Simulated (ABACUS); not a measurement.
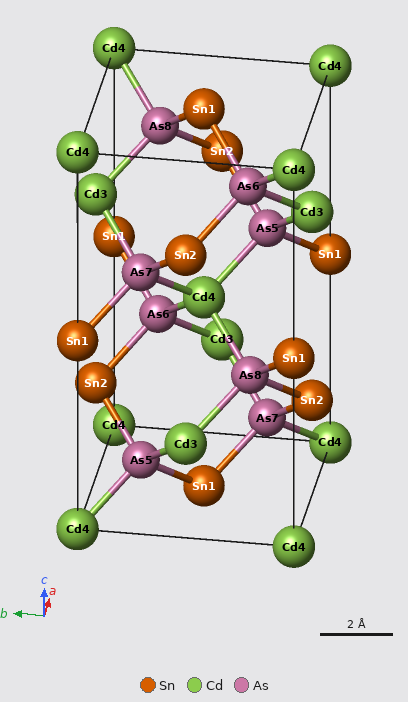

The structure as given in the input (ball-and-stick view of the cell 2 times as large as that of the calculation, set on its symmetry axes, seen at an oblique angle; atoms are numbered from 1 in the order of the input). An atom can appear more than once, as a periodic image.

**CdSnAs2: band-structure run (part 1 of 2)**

The run: band-structure run of CdSnAs2 (I-42d, 8 atoms in the cell). Method and program: Kohn-Sham DFT of a periodic cell, PBEsol, GBRV ultrasoft 1.5 PBE, no spin polarisation (ABACUS 3.10.1).

The structure derives from a Materials Project entry. It belongs to a series of runs on one base structure; here: bands on the converged density.

Input file
```
INPUT_PARAMETERS
suffix              CdSnAs2
calculation         nscf
basis_type          pw
pseudo_dir          ./
symmetry            -1
dft_functional      pbesol
ecutwfc             40.0
pseudo_rcut         10
nspin               1
nbands              50
ks_solver           dav
smearing_method     fd
smearing_sigma      0.00367493
scf_thr             1e-08
scf_nmax            100
mixing_type         broyden
mixing_beta         0.7
ecutrho             320.0
init_chg            file
pw_diag_thr         1e-07
out_band            1
kpar                4
```

File STRU
```
ATOMIC_SPECIES
Sn 118.7100 sn_pbe_v1.4.uspp.F.UPF
Cd 112.4140 cd_pbe_v1.uspp.F.UPF
As 74.9216 as_pbe_v1.uspp.F.UPF

LATTICE_CONSTANT
1.8897261246

LATTICE_VECTORS
-3.0730450726 3.0730450726 6.0211645280
3.0730450726 -3.0730450726 6.0211645280
3.0730450726 3.0730450726 -6.0211645280

ATOMIC_POSITIONS
Direct

Sn
0.0
2
0.5000000000 0.5000000000 0.0000000000 1 1 1
0.2500000000 0.7500000000 0.5000000000 1 1 1

Cd
0.0
2
0.7500000000 0.2500000000 0.5000000000 1 1 1
0.0000000000 0.0000000000 0.0000000000 1 1 1

As
0.0
4
0.8750000000 0.3796414100 0.0046414100 1 1 1
0.1296414100 0.1250000000 0.5046414100 1 1 1
0.3750000000 0.8703585900 0.9953585900 1 1 1
0.6203585900 0.6250000000 0.4953585900 1 1 1
```

File KPT
```
K_POINTS
13
Line
0.00000000 0.00000000 0.00000000 6 // G
0.00000000 0.00000000 0.50000000 6 // X
-0.13024075 0.13024075 0.50000000 6 // Y
-0.31512037 0.31512037 0.31512037 6 // S
0.00000000 0.00000000 0.00000000 6 // G
0.50000000 0.50000000 -0.50000000 6 // Z
0.31512037 0.68487963 -0.31512037 6 // S1
0.00000000 0.50000000 0.00000000 6 // N
0.25000000 0.25000000 0.25000000 6 // P
0.50000000 0.50000000 -0.13024075 6 // Y1
0.50000000 0.50000000 -0.50000000 1 // Z
0.00000000 0.00000000 0.50000000 6 // X
0.25000000 0.25000000 0.25000000 1 // P
```

Machine: 4 threads of Intel Xeon (Sapphire Rapids), 32 GiB of memory available, shared host.

Launch command:
```bash
OMP_NUM_THREADS=1 mpirun -np 4 abacus > log
```

What the program printed
```
ABACUS v3.10.1

               Atomic-orbital Based Ab-initio Computation at UStc

 ------------------------------------------------------------------------------------

 READING GENERAL INFORMATION
                           global_out_dir = OUT.CdSnAs2/
                           global_in_card = INPUT
                               pseudo_dir = ./
                              orbital_dir =
                                    DSIZE = 4
                                    GSIZE = 1

 READING UNITCELL INFORMATION
                                    ntype = 3
                  lattice constant (Bohr) = 1.88973
              lattice constant (Angstrom) = 1

 READING ATOM TYPE 1
                               atom label = Sn
                      L=0, number of zeta = 1
                      L=1, number of zeta = 1
                      L=2, number of zeta = 1
             number of atom for this type = 2

 READING ATOM TYPE 2
                               atom label = Cd
                      L=0, number of zeta = 1
                      L=1, number of zeta = 1
                      L=2, number of zeta = 1
             number of atom for this type = 2

 READING ATOM TYPE 3
                               atom label = As
                      L=0, number of zeta = 1
                      L=1, number of zeta = 1
                      L=2, number of zeta = 1
             number of atom for this type = 4

                        TOTAL ATOM NUMBER = 8
DIRECT COORDINATES
    atom                   x                   y                   z     mag                  vx                  vy                  vz
taud_Sn1            0.5000000000        0.5000000000        0.0000000000  0.0000        0.0000000000        0.0000000000        0.0000000000
taud_Sn2            0.2500000000        0.7500000000        0.5000000000  0.0000        0.0000000000        0.0000000000        0.0000000000
taud_Cd1            0.7500000000        0.2500000000        0.5000000000  0.0000        0.0000000000        0.0000000000        0.0000000000
taud_Cd2            0.0000000000        0.0000000000        0.0000000000  0.0000        0.0000000000        0.0000000000        0.0000000000
taud_As1            0.8750000000        0.3796414100        0.0046414100  0.0000        0.0000000000        0.0000000000        0.0000000000
taud_As2            0.1296414100        0.1250000000        0.5046414100  0.0000        0.0000000000        0.0000000000        0.0000000000
taud_As3            0.3750000000        0.8703585900        0.9953585900  0.0000        0.0000000000        0.0000000000        0.0000000000
taud_As4            0.6203585900        0.6250000000        0.4953585900  0.0000        0.0000000000        0.0000000000        0.0000000000

                          Volume (Bohr^3) = 1534.88
                             Volume (A^3) = 227.446

 Lattice vectors: (Cartesian coordinate: in unit of a_0)
             -3.07305            +3.07305            +6.02116
             +3.07305            -3.07305            +6.02116
             +3.07305            +3.07305            -6.02116
 Reciprocal vectors: (Cartesian coordinate: in unit of 2 pi/a_0)
                   +0           +0.162705          +0.0830404
            +0.162705                  +0          +0.0830404
            +0.162705           +0.162705                  +0
 The esolver type has been set to : ksdft_pw

                PAO radial cut off (Bohr) = 10

 Read in pseudopotential file is sn_pbe_v1.4.uspp.F.UPF
                     pseudopotential type = US
          exchange-correlation functional = PBE
                 nonlocal core correction = 1
                        valence electrons = 14
                                     lmax = 2
                           number of zeta = 3
                     number of projectors = 6
                           L of projector = 0
                           L of projector = 0
                           L of projector = 1
                           L of projector = 1
                           L of projector = 2
                           L of projector = 2
 XC functional updated to : pbesol
          exchange-correlation functional = PBESOL
                PAO radial cut off (Bohr) = 10

 Read in pseudopotential file is cd_pbe_v1.uspp.F.UPF
                     pseudopotential type = US
          exchange-correlation functional = PBE
                 nonlocal core correction = 1
                        valence electrons = 12
                                     lmax = 2
                           number of zeta = 3
                     number of projectors = 6
                           L of projector = 0
                           L of projector = 0
                           L of projector = 1
                           L of projector = 1
                           L of projector = 2
                           L of projector = 2
 XC functional updated to : pbesol
          exchange-correlation functional = PBESOL
                PAO radial cut off (Bohr) = 10

 Read in pseudopotential file is as_pbe_v1.uspp.F.UPF
                     pseudopotential type = US
          exchange-correlation functional = PBE
                 nonlocal core correction = 1
                        valence electrons = 5
                                     lmax = 2
                           number of zeta = 2
                     number of projectors = 6
                           L of projector = 0
                           L of projector = 0
                           L of projector = 1
                           L of projector = 1
                           L of projector = 2
                           L of projector = 2
 XC functional updated to : pbesol
          exchange-correlation functional = PBESOL
     initial pseudo atomic orbital number = 52

 SETUP THE ELECTRONS NUMBER
            electron number of element Sn = 14
      total electron number of element Sn = 28
            electron number of element Cd = 12
      total electron number of element Cd = 24
            electron number of element As = 5
      total electron number of element As = 20
            AUTOSET number of electrons:  = 72
                           occupied bands = 36
                                   NBANDS = 50
                                   NLOCAL = 72

%%%%%%%%%%%%%%%%%%%%%%%%%%%%%%%%%%%%%%%%%%%%%%%%%%%%%%%%%%%%%%%%%%%%%%%%%%%%%%%%%%%%%%%%%%%%%%%%%%%%%%%%%%
 Warning: the number of valence electrons in pseudopotential > 4 for Sn: [Kr] 4d10 5s2 5p2
 Pseudopotentials with additional electrons can yield (more) accurate outcomes, but may be less efficient.
 If you're confident that your chosen pseudopotential is appropriate, you can safely ignore this warning.
%%%%%%%%%%%%%%%%%%%%%%%%%%%%%%%%%%%%%%%%%%%%%%%%%%%%%%%%%%%%%%%%%%%%%%%%%%%%%%%%%%%%%%%%%%%%%%%%%%%%%%%%%%

 SETUP THE PLANE WAVE BASIS
 energy cutoff for charge/potential (unit:Ry) = 160
            fft grid for charge/potential = [ 60, 60, 60 ]
                        fft grid division = [ 1, 1, 1 ]
        big fft grid for charge/potential = [ 80, 80, 80 ]
                                     nbxx = 512000
                                     nrxx = 216000

 SETUP PLANE WAVES FOR CHARGE/POTENTIAL
                    number of plane waves = 52537
                         number of sticks = 2381

 PARALLEL PW FOR CHARGE/POTENTIAL
     PROC   COLUMNS(POT)             PW
        1           2381          52537
 --------------- sum -------------------
        1           2381          52537
                            number of |g| = 3087
                                  max |g| = 14.472
                                  min |g| = 0

 energy cutoff for dense charge/potential (unit:Ry) = 320
      fft grid for dense charge/potential = [ 80, 80, 80 ]
                                     nrxx = 512000

 SETUP PLANE WAVES FOR dense CHARGE/POTENTIAL
                    number of plane waves = 148389
                         number of sticks = 4739

 PARALLEL PW FOR dense CHARGE/POTENTIAL
     PROC   COLUMNS(POT)             PW
        1           4739         148389
 --------------- sum -------------------
        1           4739         148389
                            number of |g| = 8077
                                  max |g| = 28.9418
                                  min |g| = 0

----------- Double Check Mixing Parameters Begin ------------
mixing_type: broyden
mixing_beta: 0.7
mixing_gg0: 1
mixing_gg0_min: 0.1
mixing_ndim: 8
----------- Double Check Mixing Parameters End ------------

 SETUP K-POINTS
                                    nspin = 1
                                   nkstot = 68
K-POINTS DIRECT COORDINATES
 KPOINTS    DIRECT_X    DIRECT_Y    DIRECT_Z  WEIGHT
       1  0.00000000  0.00000000  0.00000000  1.0000
       2  0.00000000  0.00000000  0.08333333  1.0000
       3  0.00000000  0.00000000  0.16666667  1.0000
       4  0.00000000  0.00000000  0.25000000  1.0000
       5  0.00000000  0.00000000  0.33333333  1.0000
       6  0.00000000  0.00000000  0.41666667  1.0000
       7  0.00000000  0.00000000  0.50000000  1.0000
       8 -0.02170679  0.02170679  0.50000000  1.0000
       9 -0.04341358  0.04341358  0.50000000  1.0000
      10 -0.06512037  0.06512037  0.50000000  1.0000
      11 -0.08682717  0.08682717  0.50000000  1.0000
      12 -0.10853396  0.10853396  0.50000000  1.0000
      13 -0.13024075  0.13024075  0.50000000  1.0000
      14 -0.16105402  0.16105402  0.46918673  1.0000
      15 -0.19186729  0.19186729  0.43837346  1.0000
      16 -0.22268056  0.22268056  0.40756019  1.0000
      17 -0.25349383  0.25349383  0.37674691  1.0000
      18 -0.28430710  0.28430710  0.34593364  1.0000
      19 -0.31512037  0.31512037  0.31512037  1.0000
      20 -0.26260031  0.26260031  0.26260031  1.0000
      21 -0.21008025  0.21008025  0.21008025  1.0000
      22 -0.15756018  0.15756018  0.15756018  1.0000
      23 -0.10504012  0.10504012  0.10504012  1.0000
      24 -0.05252006  0.05252006  0.05252006  1.0000
      25  0.00000000  0.00000000  0.00000000  1.0000
      26  0.08333333  0.08333333 -0.08333333  1.0000
      27  0.16666667  0.16666667 -0.16666667  1.0000
      28  0.25000000  0.25000000 -0.25000000  1.0000
      29  0.33333333  0.33333333 -0.33333333  1.0000
      30  0.41666667  0.41666667 -0.41666667  1.0000
[... 38 further k points ...]

           k-point number in this process = 17
       minimum distributed K point number = 17

[... K-POINTS CARTESIAN COORDINATES: 17 rows ...]

[... K-POINTS DIRECT COORDINATES: 17 rows ...]

 SETUP PLANE WAVES FOR WAVE FUNCTIONS
     energy cutoff for wavefunc (unit:Ry) = 40
              fft grid for wave functions = [ 60, 60, 60 ]
                    number of plane waves = 7841
                         number of sticks = 669

 PARALLEL PW FOR WAVE FUNCTIONS
     PROC   COLUMNS(POT)             PW
        1            669           7841
 --------------- sum -------------------
        1            669           7841

 SETUP NONLOCAL PSEUDOPOTENTIALS IN PLANE WAVE BASIS
 Sn non-local projectors:
 projector 1 L=0
 projector 2 L=0
 projector 3 L=1
 projector 4 L=1
 projector 5 L=2
 projector 6 L=2
 Cd non-local projectors:
 projector 1 L=0
 projector 2 L=0
 projector 3 L=1
 projector 4 L=1
 projector 5 L=2
 projector 6 L=2
 As non-local projectors:
 projector 1 L=0
 projector 2 L=0
 projector 3 L=1
 projector 4 L=1
 projector 5 L=2
 projector 6 L=2
      TOTAL NUMBER OF NONLOCAL PROJECTORS = 144

 Init Non-Local PseudoPotential table :
 Init Non-Local-Pseudopotential done.

                                     npwx = 6576

 Make real space PAO into reciprocal space.
       max mesh points in Pseudopotential = 769
     dq(describe PAO in reciprocal space) = 0.01
                                    max q = 763

 number of pseudo atomic orbitals for Sn is 3
WARNING: norm of atomic wavefunction # 3 of atomic type Sn is 0.999978, renormalized

 number of pseudo atomic orbitals for Cd is 3
WARNING: norm of atomic wavefunction # 2 of atomic type Cd is 0.99999, renormalized
WARNING: norm of atomic wavefunction # 3 of atomic type Cd is 0.999009, renormalized

 number of pseudo atomic orbitals for As is 2
WARNING: norm of atomic wavefunction # 2 of atomic type As is 0.999959, renormalized

 -------------------------------------------
 NONSELF-CONSISTENT
 -------------------------------------------
                                 init_chg = file
 try to read charge from file
 Read in the charge density: OUT.CdSnAs2//CdSnAs2-CHARGE-DENSITY.restart

 PW ALGORITHM --------------- ION=   1  ELEC=   1--------------------------------

 k(1/68) Iter steps (avg)=17 threshold=1e-07

 k(2/68) Iter steps (avg)=19 threshold=1e-07
 k(3/68) Iter steps (avg)=31 threshold=1e-07
 k(4/68) Iter steps (avg)=24 threshold=1e-07

 k(5/68) Iter steps (avg)=29 threshold=1e-07
 k(6/68) Iter steps (avg)=20 threshold=1e-07

 k(7/68) Iter steps (avg)=19 threshold=1e-07
 k(8/68) Iter steps (avg)=20 threshold=1e-07
 k(9/68) Iter steps (avg)=21 threshold=1e-07
 k(10/68) Iter steps (avg)=22 threshold=1e-07
 k(11/68) Iter steps (avg)=23 threshold=1e-07
 k(12/68) Iter steps (avg)=23 threshold=1e-07
 k(13/68) Iter steps (avg)=22 threshold=1e-07
 k(14/68) Iter steps (avg)=20 threshold=1e-07
 k(15/68) Iter steps (avg)=18 threshold=1e-07
 k(16/68) Iter steps (avg)=17 threshold=1e-07
 k(17/68) Iter steps (avg)=18 threshold=1e-07
[... levels at 17 k points of this process ...]
```

Time and hardware: the ABACUS run behind this (8 atoms in its input, one SCF iteration) took 1.8 min (wall time) on 4 MPI ranks of Intel Xeon Platinum 8488C (Sapphire Rapids). The machine was shared with other jobs.
